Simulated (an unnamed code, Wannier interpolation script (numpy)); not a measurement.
# HfCo: cost and accuracy of the Hall conductivities, part 3 of 3

Aim: repeat the whole chain for HfCo with tighter settings, and see what each step buys.

unnamed code; PBE, plane waves, spinors with spin–orbit coupling; Wannier interpolation.

So far. Step 8 (The state with spin–orbit coupling, the unnamed code): Against the run before, the free energy moves by -64 meV an atom.

## Step 10: Berry-phase sums

Level of this step: Wannier interpolation of PBE plane-wave DFT on spinors with spin-orbit coupling, norm-conserving fully relativistic potentials; rigid bands, intrinsic parts; majority spin along the axis (Wannier interpolation script (numpy)).

The script again builds its own model from the overlaps and sums it.

Input file berry.in:

```
seed = w
model = projections
fermi_energy = 17.05873
temperature = 200
threads = 2
electrons = 13
moments = -0.000 -0.000 -0.063  0.000 0.000 1.012
meshes = 15 15 15  35 35 35  50 50 50
reduce_mesh = true
outer_window = 8.7 56.18
frozen_window = 8.7 21.06
subspace_iterations = 15
spread_steps = 150
start = atomic
broadening = 0.05
plane = -0.5 -0.0 -0.5  1 0 0  0 0 1
plane_points = 61
node_window = 0.2
node_mesh = 14
tight_binding_limit = true
bands_file = bands.tsv
path = 0 0 0  0 0.5 0  0.5 0.5 0  0 0 0  0.5 0.5 0.5  0 0.5 0
check_window = 1.5
```

Command:

```
> python berry.py berry.in
```

The program printed:

```text
Wannier interpolation of Berry-phase quantities

 bands 84, functions 36, k-points 125 (5 5 5), neighbours 6
 states in the outer window: 62 to 67; frozen: 16 to 22
 subspace: Omega_I = 30.4940 A^2 after 15 iterations; least singular value of the projections 4.48e-02; spread descent 150 steps; share on the trial orbitals 0.9896
 total spread 37.6654 A^2
   n      centre (A)                     spread (A^2)
   1    1.5790    2.4359    1.5817     1.3303
   2    0.7231    1.5974    1.5822     1.3271
   3    1.5813    1.5814    0.7276     1.3252
   4    1.5840    1.5821    2.4406     1.3214
   5    0.7292    1.5806    1.5830     1.3369
   6    2.4406    1.5831    1.5817     1.3217
[...]
sums are averaged over 16 operations of the point group (8 with time reversal)
 Fermi level of the model for 13 electrons at 200 K: 17.0900 eV (+31 meV from the typed one)

 bands on the path within 1.5 eV of the Fermi level: miss against the run's own, r.m.s. 7.2 meV, largest 33 meV (977 levels)
 model ready after 29 s

 anomalous Hall conductivity at the Fermi level (S/cm)
   mesh            T = 0: yz          zx          xy    |  T: yz          zx          xy       seconds   points summed
   15   15   15          0.0         0.0       -11.1  |         0.0         0.0        83.3       4.6      3375
   35   35   35          0.0         0.0       -87.4  |         0.0         0.0      -842.5       6.5      5000
   50   50   50          0.0         0.0       -34.9  |         0.0         0.0      -185.2      19.9     15750
 mesh 15 15 15: spin Hall z:xy x:yz y:zx     396.8     206.0     223.1; orbital    3174.1    3216.0    3339.9; Nernst   0.000   0.000  -0.323
 mesh 35 35 35: spin Hall z:xy x:yz y:zx     283.0     309.7     214.7; orbital    3122.1    3239.2    3214.1; Nernst   0.000   0.000   5.718
 mesh 50 50 50: spin Hall z:xy x:yz y:zx     305.5     236.3     152.3; orbital    3239.7    3457.2    3333.2; Nernst   0.000   0.000   0.193
 without the off-diagonal position elements, mesh 35 35 35, at T:         0.0         0.0      -838.8
 largest part removed by the averaging on the shifted mesh 15 15 15 (noise of model and mesh): ahc 24, shc 177, ohc 289

 at the Fermi level, T = 200 K: states below 13.002, density of states 1.185 /eV a cell
 anomalous Nernst conductivity yz zx xy (A/(m K)):     0.000     0.000     0.193
 plasma energies xx yy zz (eV):    4.666    4.666    4.712
 spin moment of the model (muB):    0.000    0.000    0.935
 orbital moment about the atoms (muB):   0.0000   0.0000   0.0832
 spin Hall conductivity ((hbar/e) S/cm); rows current, columns field
   x         0.0        0.0        0.0
             0.0        0.0      236.3
             0.0     -152.3        0.0
   y         0.0        0.0     -236.3
             0.0        0.0        0.0
           152.3        0.0        0.0
   z         0.0      305.5        0.0
          -305.5        0.0        0.0
             0.0        0.0        0.0
 orbital (atom-centred) Hall conductivity ((hbar/e) S/cm); rows current, columns field
   x         0.0        0.0        0.0
             0.0        0.0     3457.2
             0.0    -3333.2        0.0
   y         0.0        0.0    -3457.2
             0.0        0.0        0.0
          3333.2        0.0        0.0
   z         0.0     3239.7        0.0
         -3239.7        0.0        0.0
             0.0        0.0        0.0
[...]
curvature map on 61 x 61 points: largest |Omega| x y z (A^2)       80.7       33.8       89.9

 touching points of neighbouring bands within 0.2 eV: 40 found (12 s; the search isn't exhaustive)
    k (fractional)              lower band  E-EF (eV)  Chern number
  -0.4947  -0.4940  -0.4922       15       0.007 line or unresolved
  -0.4966   0.4961   0.4934       15       0.007 line or unresolved
   0.1565  -0.0268  -0.4973       14       0.112 line or unresolved
  -0.0011  -0.4990   0.1575       14       0.102 line or unresolved
  -0.0417   0.1538   0.5000       14       0.120 line or unresolved
   0.4977  -0.0011   0.1575       14       0.102 line or unresolved
   0.0980  -0.1358   0.4988       14       0.187 line or unresolved
  -0.1337   0.1016   0.4959       14       0.192 line or unresolved
  -0.4502   0.1560  -0.0002       14       0.119 line or unresolved
  -0.1459   0.4527  -0.0013       14       0.049 line or unresolved
  -0.1807  -0.4995   0.3363       14       0.145 line or unresolved
  -0.4959   0.3606  -0.1679       14       0.139 line or unresolved
  -0.0055   0.4985  -0.1576       14       0.103 line or unresolved
  -0.4980  -0.0034  -0.1575       14       0.103 line or unresolved
  -0.2180   0.2679  -0.4995       14       0.166 line or unresolved
   0.2818  -0.2089  -0.4967       14       0.162 line or unresolved
   0.4989  -0.1792   0.3382       14       0.144 line or unresolved
   0.0327  -0.0036   0.3446       13      -0.183 line or unresolved
   0.3595  -0.4991  -0.1682       14       0.138 line or unresolved
  -0.4793   0.4120  -0.0014       12      -0.057 line or unresolved
   0.4924  -0.4919   0.4906       15       0.008 line or unresolved
  -0.4916   0.4911  -0.4896       15       0.008 line or unresolved
  -0.4981  -0.4969   0.4940       15       0.007 line or unresolved
  -0.4950  -0.0381  -0.4987       12       0.157 line or unresolved
  -0.1795   0.4999  -0.3365       14       0.145 line or unresolved
  -0.4974  -0.3487  -0.1734       14       0.141 line or unresolved
  -0.2002  -0.2972   0.4986       14       0.157 line or unresolved
   0.4996  -0.1562   0.4999       14      -0.015 line or unresolved
  -0.4996  -0.1779  -0.3412       14       0.143 line or unresolved
  -0.1444  -0.4942  -0.4996       14       0.094 line or unresolved
  -0.3513   0.4984  -0.1728       14       0.140 line or unresolved
  -0.2636  -0.2214   0.4950       14       0.169 line or unresolved
  -0.4993  -0.4975   0.1543       13      -0.020 line or unresolved
  -0.4279  -0.4878   0.0013       12       0.051 line or unresolved
   0.4957  -0.3538   0.1712       14       0.140 line or unresolved
  -0.4943   0.1445   0.4999       14       0.094 line or unresolved
  -0.4991   0.1737  -0.3493       14       0.141 line or unresolved
   0.1722   0.4997  -0.3532       14       0.141 line or unresolved
  -0.2646   0.2200   0.4968       14       0.167 line or unresolved
   0.2063  -0.2865   0.4990       14       0.161 line or unresolved

 done after 83 s
```

Elapsed: 83 s, on 2 threads of Arm Neoverse V2, shared host; peak memory 0.57 GiB; 2 min of CPU time.

Counting electrons on the dense mesh moves the Fermi energy by +31 meV from the typed one; the mesh and smearing of the self-consistent run and the miss of the model all enter. All sums of the script use the moved value.

The model follows the run's bands within 1.5 eV of the Fermi energy to 7.2 meV r.m.s. and 33 meV at worst, inside the 50 and 400 meV that were set as limits.

On the meshes from coarse to fine the Hall conductivity along the spin axis at 200 K reads 83, -843 and -185 S/cm. The last step changes it by about 355 %, so the sum is not converged.

On the meshes from coarse to fine the spin Hall component z:xy at 200 K reads 397, 283 and 306 (hbar/e) S/cm. The last step changes it by about 7 %.

## Step 11: Side by side

| run | Hall conductivity along the spin axis (S/cm) | spin Hall conductivity ((hbar/e) S/cm) | miss along the path near the Fermi energy, r.m.s. (eV) | core-minutes |
| --- | --- | --- | --- | --- |
| 910 eV, SCF 5×5×5, Wannier 4×4×4 | 150 | 356 | 0.0175 | 7.4 |
| 1040 eV, SCF 7×7×7, Wannier 4×4×4 | 360 | 482 | 0.0168 | 11 |
| 1310 eV, SCF 8×8×8, Wannier 5×5×5 | -185 | 306 | 0.00716 | 15 |

The runs together. Table of anomalous Hall conductivity by shift of the Fermi energy, zero at the neutral filling:

| shift of the Fermi energy (eV) | 910 eV, SCF 5×5×5, Wannier 4×4×4 (S/cm) | 1040 eV, SCF 7×7×7, Wannier 4×4×4 (S/cm) | 1310 eV, SCF 8×8×8, Wannier 5×5×5 (S/cm) |
| --- | --- | --- | --- |
| -1.4 | -879 | -117 | -659 |
| -1.2 | -950 | -1363 | -852 |
| -1.0 | -406 | -622 | -318 |
| -0.8 | -446 | -423 | -452 |
| -0.6 | -329 | -295 | -292 |
| -0.4 | -310 | -310 | -298 |
| -0.2 | -266 | -212 | -248 |
| 0.0 | 150 | 360 | -185 |
| 0.2 | -69.5 | 80.6 | 22.1 |
| 0.4 | 434 | 530 | 517 |
| 0.6 | 204 | 271 | 419 |
| 0.8 | 493 | 445 | 534 |
| 1.0 | 488 | 363 | 396 |
| 1.2 | -146 | -1120 | -81.3 |
| 1.4 | -396 | -215 | -292 |

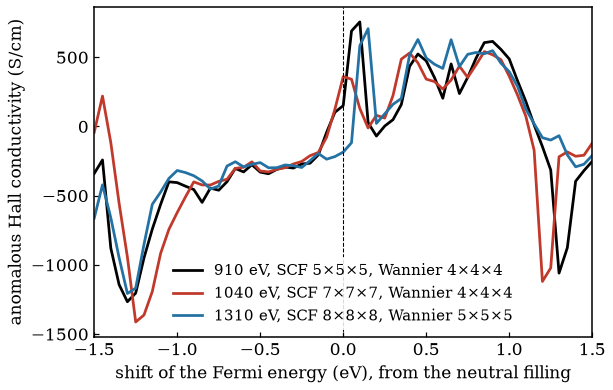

Anomalous Hall conductivity against shift of the Fermi energy.

## Step 12: Results

```
Hall conductivity along the spin axis, 910 eV, SCF 5×5×5, Wannier 4×4×4  : 150 S/cm, in doubt
Hall conductivity along the spin axis, 1040 eV, SCF 7×7×7, Wannier 4×4×4 : 360 S/cm, in doubt
Hall conductivity along the spin axis, 1310 eV, SCF 8×8×8, Wannier 5×5×5 : -185 S/cm, in doubt
```

What this shows: From the first to the last of the runs compared the Hall conductivity along the spin axis goes from 150 to -185 S/cm, at 2.0 times the cost; the last two runs differ by about 545, less than the last mesh step of their own sums (657), so at the Fermi energy no effect of these settings is shown. In doubt for 910 eV, SCF 5×5×5, Wannier 4×4×4: the Hall value (on a common mesh another Wannier model of this state gives -12.3 against 160 for one component) and the spin Hall value (not converged in the mesh). In doubt for 1040 eV, SCF 7×7×7, Wannier 4×4×4: the Hall value (not converged in the mesh). In doubt for 1310 eV, SCF 8×8×8, Wannier 5×5×5: the Hall value (not converged in the mesh) and the spin Hall value (on the coarsest mesh the averaging over the point group removed a part that isn't small against it). The spin Hall value goes 356? → 482 → 306? (? marks a value in doubt). The net moment goes 0.91 → 0.79 → 0.92 μB, and the miss along the path 17 → 17 → 7.2 meV. Only the intrinsic part is computed; wherever there are carriers, scattering adds side-jump and skew parts of either sign. The typed magnetic state was kept; it was not shown to be the lowest, and a real sample may order otherwise.

[Logs and program files are shortened in this print: banners, set-up blocks, solver, clock and traceback lines can be left out without a mark of their own.]

[Logs are printed without paths, hosts, clocks, repeated set-up lines and the standing remarks that a program may print on its own settings, such as how far it seeks lower states.]

[Hosts, paths, dates, database ids (printed as entryN), source tags and the programs' standing remarks are cut or masked in the printed files.]

[Where a cell is said to come from a database of computed structures, the database is the Materials Project.]

[Lattice constants of own cells that a recipe calls measured were typed without a cited source.]
